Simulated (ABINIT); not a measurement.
## Quasiparticle gap of Diamond (Fd-3m, 2 atoms a cell) in ABINIT

Aim: the G0W0 gap of Diamond (Fd-3m, 2 atoms a cell) on LDA, step by step.

Method: LDA and many-body steps on it, plane waves, in ABINIT 10.8.3.

**What was measured.**

- Gap 5.5 eV: band gap, experimental literature value; bulk crystal (quoted in “Fermi level pinning by defects can explain the large reported carbon 1s binding energy variations in diamond”, 2019, arxiv:1902.02958).

- Gap 5.47 eV: experimental band gap used as input; bulk crystal (quoted in “Enhanced Electron Emission Performance and Air‐Surface Stability in ScO‐Terminated Diamond for Thermionic Energy Converters”, 2024, pmc:11600692).

Report form: the programs' logs are mostly left out.

### Step 1. The structure

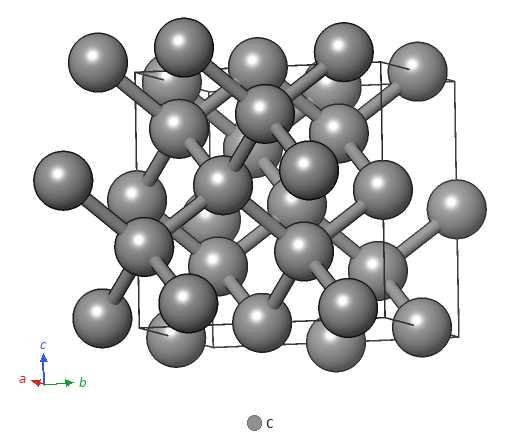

The starting structure, seen slightly off an axis (carbon grey). 2×1×1 cells are drawn. This picture shows the conventional cell, with its axes. Some periodic images of atoms are drawn too.

The cell and positions come from the Crystallography Open Database and are kept as given unless a step says otherwise.

### Step 2. Ground state

This step: ABINIT 10.8.3; DFT, LDA, plane waves, norm-conserving pseudopotentials.

The ground-state density comes first.

run.abi

```
acell 3*1.0 Angstrom
rprim 
  -0.000000000000 1.783370000000 1.783370000000
  1.783370000000 -0.000000000000 1.783370000000
  1.783370000000 1.783370000000 0.000000000000
ntypat 1
znucl 6
natom 2
typat 1 1
xred 
  0.000000000000 0.000000000000 -0.000000000000
  0.250000000000 0.250000000000 0.250000000000
pp_dirpath "pseudos"
pseudos "C.upf"
ecut 37
ngkpt 10 10 10
nshiftk 1
shiftk 0 0 0
kptopt 1
chksymbreak 0
nband 9
occopt 1
tolvrs 1e-10
nstep 60
prtwf 0
indata_prefix "in"
outdata_prefix "out"
tmpdata_prefix "tmp"
```

Run with:

```console
OMP_NUM_THREADS=1 mpirun -n 4 abinit run.abi > log
```

Elapsed: 3.6 s, on 4 MPI ranks of Arm Neoverse V1, shared host; peak memory 0.24 GiB; 14 s of CPU time.

This step gave:

```
total energy               : -328.2734 eV
gap                        : 4.179 eV
k of the valence top       : 0, 0, 0
k of the conduction bottom : 0.4, 0.4, 0
least direct gap           : 5.561 eV
pressure                   : -11.97 GPa
```

The gap is indirect, with the least direct gap 1.38 eV higher.

The cutoff was set for levels, not for stress, so the pressure can be off by some GPa.

### Step 3. Bands along the symmetry lines

The cheap functional maps the bands first; the places of the edges decide which points the dearer methods must see.

run.abi

```
acell 3*1.0 Angstrom
rprim 
  -0.000000000000 1.783370000000 1.783370000000
  1.783370000000 -0.000000000000 1.783370000000
  1.783370000000 1.783370000000 0.000000000000
ntypat 1
znucl 6
natom 2
typat 1 1
xred 
  0.000000000000 0.000000000000 -0.000000000000
  0.250000000000 0.250000000000 0.250000000000
pp_dirpath "pseudos"
pseudos "C.upf"
ecut 37
iscf -2
irdden 1
kptopt 0
nkpt 50
kpt 
  0.00000000 0.00000000 0.00000000
  0.06250000 0.00000000 0.06250000
  0.12500000 0.00000000 0.12500000
  0.18750000 0.00000000 0.18750000
  0.25000000 0.00000000 0.25000000
  0.31250000 0.00000000 0.31250000
  0.37500000 0.00000000 0.37500000
  0.43750000 0.00000000 0.43750000
  0.50000000 0.00000000 0.50000000
  0.51562500 0.03125000 0.51562500
  0.53125000 0.06250000 0.53125000
  0.54687500 0.09375000 0.54687500
  0.56250000 0.12500000 0.56250000
  0.57812500 0.15625000 0.57812500
  0.59375000 0.18750000 0.59375000
  0.60937500 0.21875000 0.60937500
  0.62500000 0.25000000 0.62500000
  0.37500000 0.37500000 0.75000000
  0.32812500 0.32812500 0.65625000
  0.28125000 0.28125000 0.56250000
  0.23437500 0.23437500 0.46875000
  0.18750000 0.18750000 0.37500000
  0.14062500 0.14062500 0.28125000
  0.09375000 0.09375000 0.18750000
  0.04687500 0.04687500 0.09375000
  0.00000000 0.00000000 0.00000000
  0.06250000 0.06250000 0.06250000
  0.12500000 0.12500000 0.12500000
  0.18750000 0.18750000 0.18750000
  0.25000000 0.25000000 0.25000000
  0.31250000 0.31250000 0.31250000
  0.37500000 0.37500000 0.37500000
  0.43750000 0.43750000 0.43750000
  0.50000000 0.50000000 0.50000000
  0.50000000 0.46875000 0.53125000
  0.50000000 0.43750000 0.56250000
  0.50000000 0.40625000 0.59375000
  0.50000000 0.37500000 0.62500000
  0.50000000 0.34375000 0.65625000
  0.50000000 0.31250000 0.68750000
  0.50000000 0.28125000 0.71875000
  0.50000000 0.25000000 0.75000000
  0.50000000 0.21875000 0.71875000
  0.50000000 0.18750000 0.68750000
  0.50000000 0.15625000 0.65625000
  0.50000000 0.12500000 0.62500000
  0.50000000 0.09375000 0.59375000
  0.50000000 0.06250000 0.56250000
  0.50000000 0.03125000 0.53125000
  0.50000000 0.00000000 0.50000000
istwfk *1
nband 14
nbdbuf 5
tolwfr 1e-07
nstep 50
prtwf 0
prtvol 0
indata_prefix "in"
outdata_prefix "out"
tmpdata_prefix "tmp"
```

The job ended after 3.3 s (4 MPI ranks; peak memory 0.23 GiB).

This step gave:

```
gap                        : 4.142 eV
k of the valence top       : 0, 0, 0
k of the conduction bottom : 0.375, 0, 0.375
least direct gap           : 5.561 eV
```

The gap is 4.142 eV, −0.036 eV from the run before at this level.

Electronic bands along the path, in eV, zero at the top of the highest filled band; v1 is the highest filled band, c1 the lowest empty one:

```
    point      v4      v3     v2     v1     c1     c2     c3     c4
        Γ  -21.35    0.00   0.00   0.00   5.56   5.56   5.56  13.52
        X  -12.64  -12.64  -6.32  -6.32   4.76   4.76  16.62  16.62
        U  -12.79  -11.61  -9.38  -5.38   5.67  10.70  14.24  15.52
jump to K  -12.79  -11.61  -9.38  -5.38   5.67  10.70  14.24  15.52
        Γ  -21.35    0.00   0.00   0.00   5.56   5.56   5.56  13.52
        L  -15.51  -13.39  -2.81  -2.81   8.43   8.43   9.04  15.40
        W  -11.80  -11.80  -8.38  -8.38  10.50  10.50  12.35  12.35
        X  -12.64  -12.64  -6.32  -6.32   4.76   4.76  16.62  16.62
```

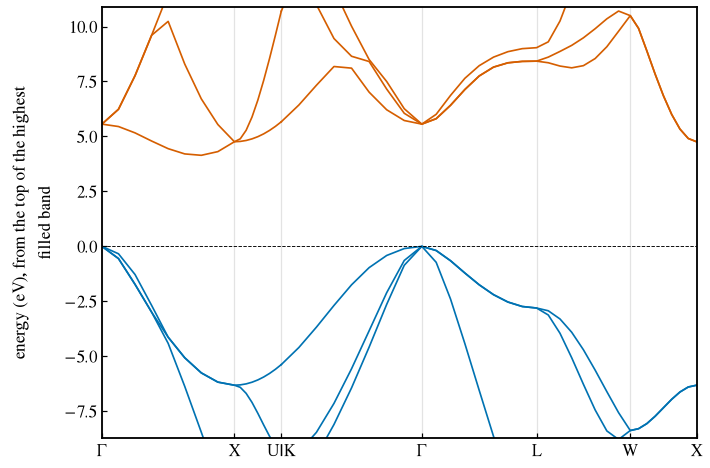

Electronic bands along the path; lines of filled and empty bands in two colours.

### Step 4. Empty states on the mesh, 6×6×6 mesh, 54 bands

The sums over transitions need many empty states on a uniform mesh; this step solves for them.

run.abi

```
acell 3*1.0 Angstrom
rprim 
  -0.000000000000 1.783370000000 1.783370000000
  1.783370000000 -0.000000000000 1.783370000000
  1.783370000000 1.783370000000 0.000000000000
ntypat 1
znucl 6
natom 2
typat 1 1
xred 
  0.000000000000 0.000000000000 -0.000000000000
  0.250000000000 0.250000000000 0.250000000000
pp_dirpath "pseudos"
pseudos "C.upf"
ecut 37
ngkpt 6 6 6
nshiftk 1
shiftk 0 0 0
kptopt 1
chksymbreak 0
irdden 1
istwfk *1
nband 54
prtvol 0
optdriver 6
gwr_task "HDIAGO"
paral_kgb 0
occopt 1
indata_prefix "in"
outdata_prefix "out"
tmpdata_prefix "tmp"
```

Wall time 4.9 s (4 MPI ranks); peak memory 0.27 GiB; 19 s of CPU time.

This step gave:

- gap: 4.162 eV
- k of the valence top: 0, 0, 0
- k of the conduction bottom: 0.3333, 0.3333, 0
- least direct gap: 5.561 eV
- k points computed: 16
- lowest point of the top converged band, above the valence top: 110.6003 eV

On this mesh the gap is 4.162 eV.

### Step 5. Screening, 6×6×6 mesh, 46 bands, screening to 264 eV

The RPA dielectric matrix is built and inverted for each q.

This step: RPA screening on LDA, plane waves, norm-conserving pseudopotentials.

Changes to run.abi since step 4:

```diff
@@ -20,10 +20,11 @@
 chksymbreak 0
-irdden 1
 istwfk *1
-nband 54
-prtvol 0
-optdriver 6
-gwr_task "HDIAGO"
-paral_kgb 0
 occopt 1
+irdwfk 1
+optdriver 3
+nband 46
+ecuteps 9.7
+inclvkb 2
+awtr 1
+symchi 1
 indata_prefix "in"
```

Elapsed: 8.6 s, on 4 MPI ranks; peak memory 0.39 GiB; 34 s of CPU time.

Numbers from this step:

- ε∞ with local fields, on this mesh, along the program's q direction: 5.771
- the same without local fields: 6.225
- plasma frequency: 31.18 eV
- plane waves in the screening matrix: 113

Local fields lower ε∞ by 7 %. On a Γ-centred mesh this coarse the value itself is usually too large, while a short band sum pulls it down.

### Step 6. Self-energy, 6×6×6 mesh, 46 bands, screening to 264 eV

The self-energy is evaluated for the states that the input lists, and the levels follow from it, in one-shot runs by the linearised quasiparticle equation.

This step: G0W0 on LDA, plane waves, norm-conserving pseudopotentials.

Changes to run.abi since step 5:

```diff
@@ -23,8 +23,21 @@
 irdwfk 1
-optdriver 3
+optdriver 4
 nband 46
+gwcalctyp 0
+ecutsigx 37
+symsigma 1
+nkptgw 4
+kptgw 
+  0.0000000000 0.0000000000 0.0000000000
+  0.3333333333 0.3333333333 0.0000000000
+  0.5000000000 0.0000000000 0.0000000000
+  0.5000000000 0.5000000000 0.0000000000
+bdgw 
+  2 7
+  3 6
+  3 6
+  3 6
 ecuteps 9.7
-inclvkb 2
-awtr 1
-symchi 1
+irdscr 1
+ppmodel 1
 indata_prefix "in"
```

Wall time 5.9 s (4 MPI ranks); peak memory 0.49 GiB.

Numbers from this step:

```
G0W0 gap on the mesh                         : 5.641 eV
starting gap on the mesh                     : 4.162 eV
k of the valence top                         : 0, 0, 0
k of the conduction bottom                   : 0.3333, 0.3333, 0
Z at the valence top                         : 0.83
Z at the conduction bottom                   : 0.84
least direct G0W0 gap on the computed points : 7.395 eV
```

The gap on the mesh goes from 4.16 eV to 5.64 eV, a correction of +1.48 eV.

Limits: finite bands, cutoff and mesh; coarse k mesh. v1 is the top filled band, c1 the lowest empty one. Levels before and after the correction, in eV, zero at the valence-band top of each column:

```
           conduction bottom  valence top
Kohn-Sham               4.16         0.00
     G0W0               5.64         0.00
```

```
                           level  energy (eV)
Kohn-Sham                Γ v3-v1        0.000
Kohn-Sham                Γ c1-c3        5.561
Kohn-Sham  (0.333 0.333 0) v2-v1       -5.327
Kohn-Sham     (0.333 0.333 0) c1        4.162
Kohn-Sham     (0.333 0.333 0) c2        7.721
     G0W0                Γ v3-v1        0.000
     G0W0                Γ c1-c3        7.395
     G0W0  (0.333 0.333 0) v2-v1       -5.624
     G0W0     (0.333 0.333 0) c1        5.641
     G0W0     (0.333 0.333 0) c2        9.262
```

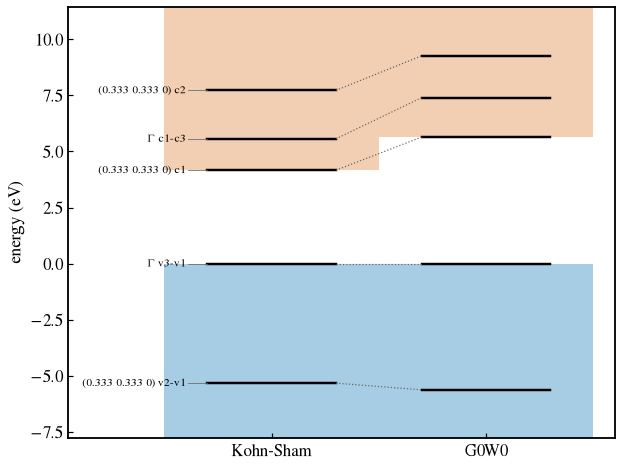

Levels before and after the correction. Shaded: valence and conduction bands.

### Step 7. Where the time went

Times are wall times on 4 MPI ranks of Arm Neoverse V1, shared host, good to a factor of about two.

```
                          step   time  share  memory (GiB)
                  ground state  3.6 s   14 %          0.24
bands along the symmetry lines  3.3 s   12 %          0.23
      empty states on the mesh  4.9 s   19 %          0.27
                     screening  8.6 s   33 %          0.39
                   self-energy  5.9 s   22 %          0.49
```

### Step 8. Summary of results

| Quantity | Value |
| --- | --- |
| LDA gap | 4.14 eV, indirect |
| G0W0 gap on the mesh | 5.64 eV |
| GW settings | 6×6×6 mesh, 46 bands, screening to 264 eV, Godby-Needs plasmon pole |
| known limits | not at the basis limit; coarse k mesh |

G0W0 moves the gap on the mesh from 4.16 eV to 5.64 eV (+1.48 eV), with Z of 0.83 and 0.84 at the edges. Local fields lower the RPA ε∞ on this mesh from 6.22 to 5.77; a Γ-centred mesh this coarse tends to raise both, most where the direct gap is narrow, while a short band sum lowers them. Against experiment, by G0W0@LDA: the gap of 5.62 eV lies +0.12 eV from the measured 5.5 eV (kind not stated, quoted 2019); the gap of 5.62 eV lies +0.15 eV from the measured 5.47 eV (kind not stated, quoted 2024). The calculation has static nuclei and no excitons; a measured gap holds zero-point and thermal motion, which mostly lowers it. Bands and cutoff are finite, so the gap is not at the basis limit. The miss can reach some tenths of an eV and take either sign; the mesh is an error of its own. The 6×6×6 mesh is coarse for this cell, which bears on the long-range parts of exchange and screening.

[Paths, hosts, dates, memory and timing lines, banners, echoed tables and standing remarks are left out of the program output.]

[Logs are printed without paths, hosts, clocks, repeated set-up lines and the standing remarks that a program may print on its own settings, such as how far it seeks lower states.]

[Runs of the session that timed out or met a known fault of the program may be left out.]

[Hosts, paths, dates, database ids (printed as entryN), source tags and the programs' standing remarks are cut or masked in the printed files.]

[G0W0 gaps are taken among the corrected bands and points alone; a level outside them can change the order at an edge.]

[Where the unnamed code stands beside ABINIT at settings called matched, ABINIT's density can come from a denser mesh and the files from another edition; pairs whose starting gaps differed by over 0.03 eV were left out, so agreement reads better than it is.]
